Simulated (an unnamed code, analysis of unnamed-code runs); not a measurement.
# A hop of O in NaTaO3 (Cmcm), charge 0, part 2 of 4

How high is the barrier when O changes place in NaTaO3 (Cmcm)? The case: V_O hop (3.2 Å), charge 0, in a cell of 40 host atoms with 1 O taken out.

unnamed code; plane-wave PAW DFT, PBEsol; nudged elastic band between two relaxed defect structures.

So far: Set-up; Relaxation of the start point, charge 0.

### Step 2. Relaxation of the start point, charge 0 (continued)

Level of this step: plane-wave PAW DFT, PBEsol; relaxation of all atoms of a defect supercell (unnamed code).

Step by step:

```
step  energy less that of the first step (eV)  largest force component (eV/Å)
   1                                   0.0000                          1.1978
   2                                  -0.3261                          0.5218
   3                                  -0.3998                          0.4254
   4                                  -0.4355                          0.2423
   5                                  -0.4048                          0.7693
   6                                  -0.4789                          0.1243
   7                                  -0.4708                          0.5850
   8                                  -0.4969                          0.0731
   9                                  -0.5100                          0.1713
  10                                  -0.5088                          0.4712
  11                                  -0.5202                          0.0892
  12                                  -0.5255                          0.1066
  13                                  -0.5237                          0.0693
  14                                  -0.5276                          0.0375
  15                                  -0.5278                          0.0185
```

Relaxation steps 5, 7, 10, 13 were tried and not accepted.

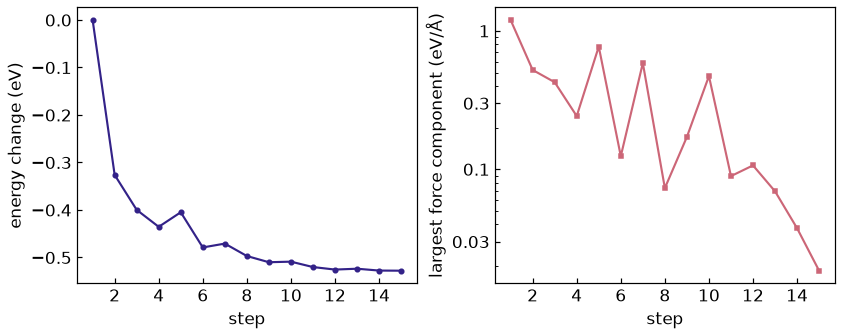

Energy and largest force along the relaxation.

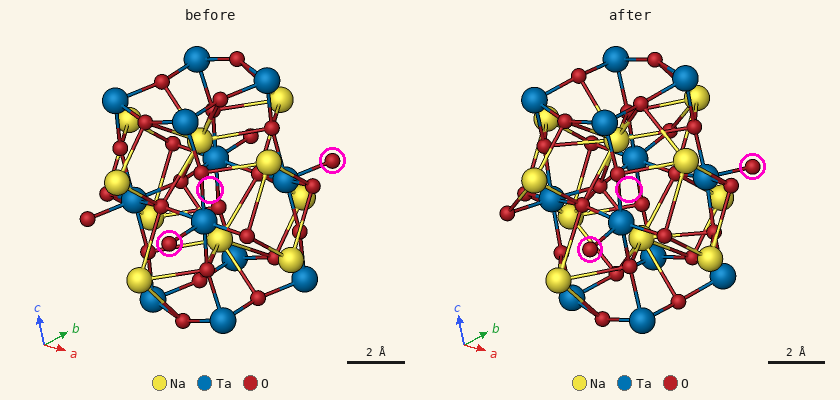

Before and after: the atoms that start within 5 Å of the centre. O33, which moves most, is ringed if it is among them. A ring with no atom in it marks the middle of the ideal hop.

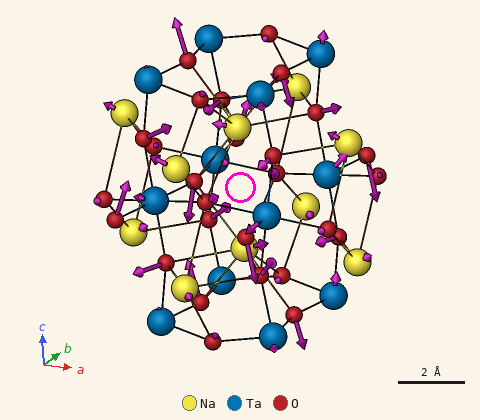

Displacements in the relaxation from the typed sites near the centre, exaggerated, the mean shift taken out; the longest in the cell stands for 0.24 Å. A ring marks the middle of the ideal hop wherever no atom is near it.

The atoms that moved most (Å, from the sites as typed, ahead of the random displacement, the mean shift of all atoms taken out):

```
atom      dx      dy      dz  length
 O33   0.044  -0.001  -0.240   0.244
 O37   0.085  -0.002   0.218   0.234
 O17  -0.044   0.227   0.000   0.231
 O39  -0.060  -0.004   0.219   0.227
 O24  -0.070  -0.214   0.004   0.225
 O34  -0.045  -0.008  -0.217   0.222
 O36   0.055  -0.002  -0.208   0.215
 O20   0.021  -0.212   0.010   0.213
```

Final coordinates:

```xyz
39
Lattice="7.7305 0.0000 0.0000 0.0000 7.8127 0.0000 0.0000 0.0000 7.8184" Properties=species:S:1:pos:R:3 pbc="T T T"
Na    0.0343    0.0373    1.9449
Na    3.9208    3.9692    1.9955
Na   -0.1206    7.7371    5.9043
Na    3.7871    3.8202    5.8950
Na    0.0445    4.0205    1.9529
Na    3.9389    0.0719    1.9224
Na   -0.0711    3.8256    5.8939
Na    3.8324    7.7798    5.8952
Ta    2.0007    5.8970    3.9999
Ta    5.7190    1.9515    3.9187
Ta    1.9459    5.8568    0.0923
Ta    5.7886    1.9553    0.0247
Ta    1.8564    1.9167    3.8467
Ta    5.8434    5.8359    3.9167
Ta    1.9194    1.9691   -0.0490
Ta    5.7941    5.8580    0.0076
O     1.5797    2.1285    1.9598
O     5.4985    6.0192    1.9685
O     2.2127    1.8906    5.8399
O     6.1192    5.6933    5.8792
O     1.6857    6.0361    5.8597
O     5.5416    2.1913    5.8746
O     2.1980    5.6452    1.9775
O     6.0284    1.6877    1.9643
O    -0.0016    6.1253    0.2986
O     3.8498    2.2084    0.2979
O     0.0121    1.7215    4.2167
O     3.8781    5.5282    4.2271
O    -0.0129    1.6812    7.5353
O     3.8660    5.5893    7.5413
O     0.0376    6.0603    3.6517
O     3.8500    2.2085    3.6191
O     2.2931   -0.0039    3.6742
O     6.0692    3.8959    3.6973
O     1.6500    3.9121   -0.1681
O     5.5287   -0.0046   -0.2028
O     5.5588   -0.0048    4.1323
O     2.1904   -0.0008    0.1616
O     6.0543    3.8997    0.2244
```

Neighbours of O34 at the end:

```
atom  distance (Å)
Ta14         1.965
Ta10         1.988
 Na5         2.443
 Na7         2.713
 Na2         2.742
 O31         2.752
 O28         2.783
 O32         2.789
 O27         2.792
 O18         2.797
 O24         2.807
 O22         2.815
 O20         2.827
```

Read from the output:

```
free energy                                                                                       : -103201.3615 eV
largest move from the ideal geometry of this structure, a common shift of the far atoms taken out : 0.2551 Å
```

The relaxation gained 0.528 eV and ended with a largest force component of 0.018 eV/Å.

### Step 3. Relaxation of the end point, charge 0

The end point is relaxed in the same cell and settings, so that the two energies compare.

Input file q0.end/input.yaml:

```yaml
crystal:
  lattice:
    - [7.73046221, 0.0, 0.0]
    - [0.0, 7.81271667, 0.0]
    - [0.0, 0.0, 7.81842712]
  atoms:
    - { symbol: Na, position: [0.0, 0.01057051, 0.25] }
    - { symbol: Na, position: [0.5, 0.51057051, 0.25] }
[... 2 atom lines left out ...]
    - { symbol: Na, position: [0.0, 0.50321817, 0.25] }
[... 1 atom line left out ...]
    - { symbol: Na, position: [0.0, 0.49678183, 0.75] }
[... 1 atom line left out ...]
    - { symbol: Ta, position: [0.25, 0.75, 0.5] }
    - { symbol: Ta, position: [0.75, 0.25, 0.5] }
[... 2 atom lines left out ...]
    - { symbol: Ta, position: [0.25, 0.25, 0.5] }
    - { symbol: Ta, position: [0.75, 0.75, 0.5] }
[... 2 atom lines left out ...]
    - { symbol: O, position: [0.21061293, 0.24381147, 0.25] }
[... 2 atom lines left out ...]
    - { symbol: O, position: [0.78938707, 0.75618853, 0.75] }
[... 3 atom lines left out ...]
    - { symbol: O, position: [0.78938707, 0.24381147, 0.25] }
[... 2 atom lines left out ...]
    - { symbol: O, position: [0.0, 0.21025195, 0.53856948] }
[... 3 atom lines left out ...]
    - { symbol: O, position: [0.0, 0.78974805, 0.46143052] }
[... 2 atom lines left out ...]
    - { symbol: O, position: [1.206519, 0.5, 0.5] }
[... 4 atom lines left out ...]
    - { symbol: O, position: [0.79140369, 0.5, 0.0] }
basis:
  ecutwfc: 420
  xc_grid: 2
hamiltonian:
  xc: pbesol
kpoints:
  mp_grid: { grid: [1, 1, 1], shift: [0.25, 0.25, 0.25] }
scf:
  occupations: { method: fixed }
  max_iter: 60
output:
  forces: true
relax:
  f_tol: 0.02
  max_steps: 70
  random_displacement: { amplitude: 0.03, seed: 6865 }
```

Launch:

```sh
$ dft run input.yaml --threads 4 --pin off --max-ram 7536MiB --backend cpu --events-out ev --progress --plain --runs-dir out
```

Numbers of over 12 decimals in the logs are rounded to 6 here.

Log:

```text
[...]
Crystal: 39 atoms, lattice volume = 472.201 Å³
Basis set: ecut = 420 eV, 9201 PW (Γ), exchange–correlation on 108×108×108 points (8 copies of the dense FFT grid, shifted against one another)
Bands: 196, of which v1, the nominal top of the filled ones, is band 157 counted from 1 (156 counted from 0)
Symmetry: 1 space group operations
k-points: 1
[...]
SCF iter   1: F=—  HF=-103201.375327 eV  |F-HF|=—  |Δ(HF+E_count)|=         —  Δρ=1.97e-2  dr2=2.35e0  ethr=1.77e-3  ⟨swp⟩=4.0  Hψ=633  notcnv=0  defer=33
[...]
SCF iter   8: F=-103200.800014 eV  HF=-103200.800019 eV  |F-HF|=4.80e-6  |Δ(HF+E_count)|=   7.97e-7  Δρ=3.70e-5  dr2=7.61e-6  ethr=3.18e-9  ⟨swp⟩=4.0  Hψ=583  notcnv=0
SCF 1 converged in 8 iterations: F = -103200.800014 eV  dr2 = 7.61e-6
[...]
- { symbol: Ta, position: [0.740334, 0.244828, 0.489767] }
    - { symbol: Ta, position: [0.249748, 0.748884, -0.002067] }
    - { symbol: Ta, position: [0.747146, 0.249656, -0.010460] }
    - { symbol: Ta, position: [0.243109, 0.252067, 0.500369] }
    - { symbol: Ta, position: [0.758611, 0.754074, 0.509074] }
    - { symbol: Ta, position: [0.249473, 0.249299, 0.000185] }
    - { symbol: Ta, position: [0.750373, 0.747154, 0.007486] }
    - { symbol: O, position: [0.207774, 0.270899, 0.249483] }
    - { symbol: O, position: [0.712460, 0.756511, 0.254517] }
    - { symbol: O, position: [0.288074, 0.228422, 0.749633] }
    - { symbol: O, position: [0.794223, 0.727930, 0.750809] }
    - { symbol: O, position: [0.219102, 0.783529, 0.750080] }
    - { symbol: O, position: [0.714472, 0.276293, 0.748652] }
    - { symbol: O, position: [0.281875, 0.718367, 0.249985] }
    - { symbol: O, position: [0.781432, 0.228025, 0.252112] }
[...]
- { symbol: O, position: [0.715239, -0.000476, -0.018264] }
    - { symbol: O, position: [0.702833, -0.000131, 0.531361] }
    - { symbol: O, position: [0.283836, -0.000177, 0.027607] }
    - { symbol: O, position: [0.785724, 0.498659, 0.022179] }
[key lines of the parts left out:]
SCF converged after 8 iterations
Free energy (F): -103201.361941 eV
Fermi energy:    10.258902 eV
```

The job ended after 58 s (4 threads of Arm Neoverse V2, shared host; peak memory 0.78 GiB; 3.6 min of CPU time).

The steps of the relaxation:

```
step  energy less that of the first step (eV)  largest force component (eV/Å)
   1                                   0.0000                          1.8195
   2                                  -0.3773                          0.4183
   3                                  -0.4515                          0.4437
   4                                  -0.4798                          0.2389
   5                                  -0.4186                          0.8709
   6                                  -0.5133                          0.1256
   7                                  -0.5242                          0.1440
   8                                  -0.5309                          0.1257
   9                                  -0.5166                          0.2652
  10                                  -0.5521                          0.1178
  11                                  -0.5472                          0.2351
  12                                  -0.5594                          0.1163
  13                                  -0.5551                          0.1230
  14                                  -0.5603                          0.1002
  15                                  -0.5594                          0.0561
  16                                  -0.5612                          0.0282
  17                                  -0.5615                          0.0269
  18                                  -0.5615                          0.0299
  19                                  -0.5588                          0.0674
  20                                  -0.5619                          0.0051
```

Relaxation steps 5, 9, 11, 13, 15, 19 were tried and not accepted.

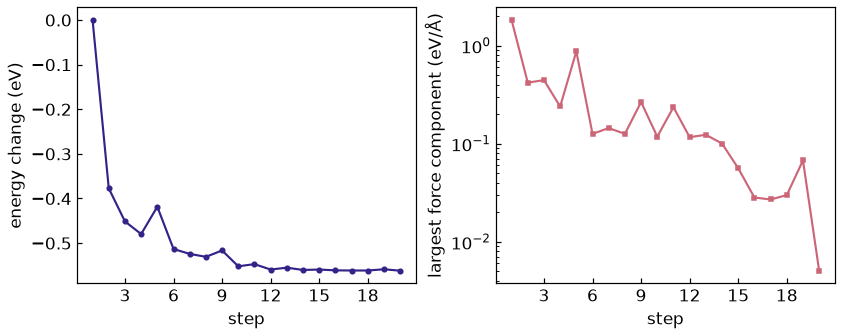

Energy and largest force along the relaxation.

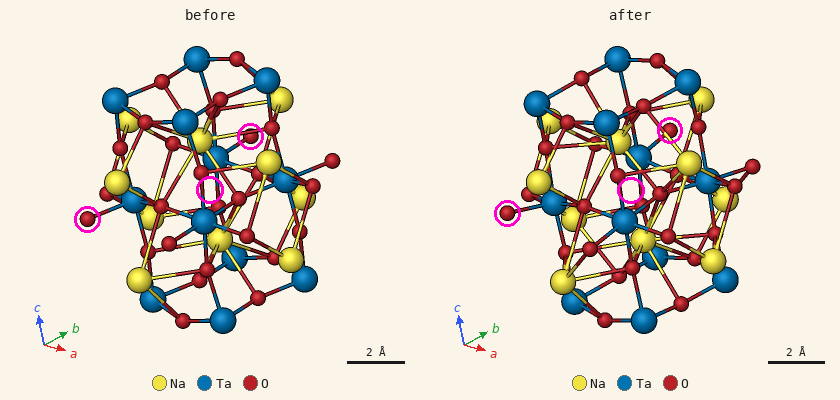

Before and after: the atoms that start within 5 Å of the centre. O37, which moves most, is ringed if it is among them. A ring with no atom in it marks the middle of the ideal hop.

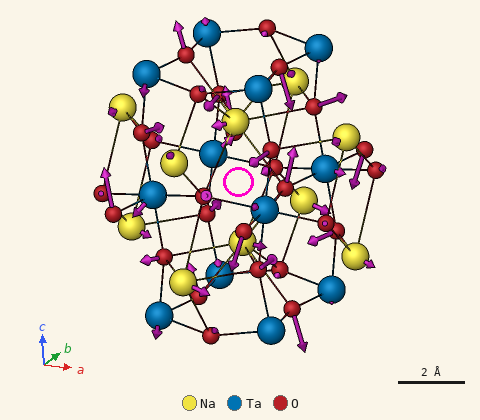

Displacements in the relaxation from the typed sites near the centre, exaggerated, the mean shift taken out; the longest in the cell stands for 0.24 Å. A ring marks the middle of the ideal hop wherever no atom is near it.

The atoms that moved most (Å, from the sites as typed, ahead of the random displacement, the mean shift of all atoms taken out):

```
atom      dx      dy      dz  length
 O37  -0.041   0.002   0.240   0.243
 O33  -0.084   0.002  -0.220   0.235
 O34   0.061   0.007   0.221   0.230
 O35   0.057   0.004  -0.221   0.229
 O21   0.070   0.216  -0.005   0.227
 O20   0.041  -0.218   0.001   0.222
 O38  -0.055   0.001   0.211   0.218
 O17  -0.018   0.215  -0.009   0.215
```

Neighbours of O34 at the end:

```
atom  distance (Å)
Ta13         1.967
 Ta9         1.987
 Na7         2.440
 Na5         2.722
 Na4         2.738
 O27         2.751
 O32         2.783
 O28         2.788
 O31         2.792
 O19         2.797
 O21         2.807
 O23         2.816
 O17         2.828
```

Numbers from this step:

- free energy: -103201.3619 eV
- largest move from the ideal geometry of this structure, a common shift of the far atoms taken out: 0.2567 Å

The relaxation gained 0.562 eV and ended with a largest force component of 0.0051 eV/Å. The end lies within 1 meV of the start.

(Continued in part 3 of 4.)

[Logs are printed without paths, hosts, clocks, repeated set-up lines and the standing remarks that a program may print on its own settings, such as how far it seeks lower states.]

[Hosts, paths, dates, database ids (printed as entryN), source tags and the programs' standing remarks are cut or masked in the printed files.]
